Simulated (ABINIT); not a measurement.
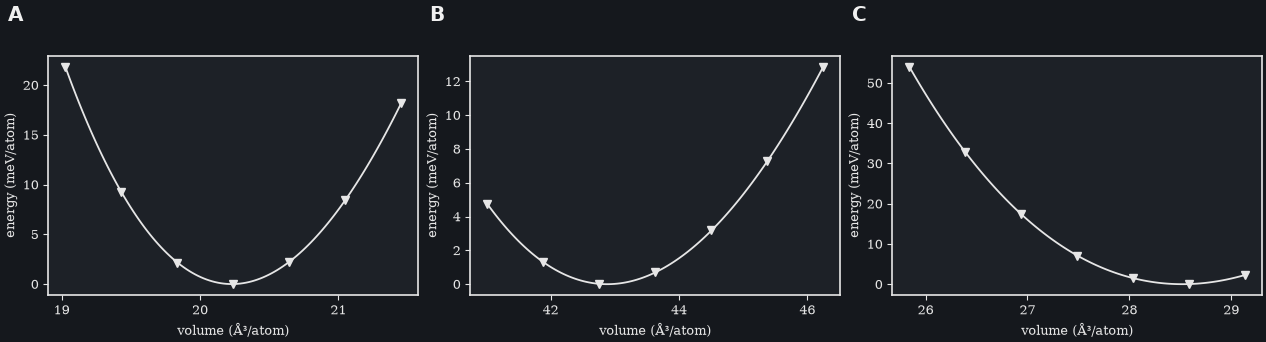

Each panel shows the energy against volume for one of these solids: Ca, Fm-3m (No. 225); GaP, F-43m (No. 216); InAs, F-43m (No. 216).

Calculation (ABINIT 10.8.3): plane-wave DFT, no spin polarisation; energies at scaled volumes of the given cell, shape and fractions fixed, counted from the fit's minimum, third-order Birch-Murnaghan fit. Level: r2SCAN.

Match the panels to the solids.

Answer. A is GaP (energy from −0.01 meV/atom to 21.86 meV/atom, V0 20.23 Å³/atom, B0 87.5 GPa); B is Ca (energy from 0.00 meV/atom to 12.87 meV/atom, V0 42.88 Å³/atom, B0 17.5 GPa); C is InAs (energy from 0.04 meV/atom to 54.08 meV/atom, V0 28.52 Å³/atom, B0 57.2 GPa).

For Ca, limits of the calculation: pressures at fixed basis lie under the slope of the energies.

For GaP, limits of the calculation: pressures at fixed basis lie under the slope of the energies.

For InAs, limits of the calculation: pressures at fixed basis lie under the slope of the energies.

Run times: 3 timed runs behind this (r2SCAN equation of state) needed 72 s to 12 min of wall time each, on 1 to 4 threads or MPI ranks of AMD EPYC 7R43 (Zen 3) or Arm Neoverse V2. Launch command of the longest: `abinit run.abi > log 2>&1`. The hosts were shared with other jobs.
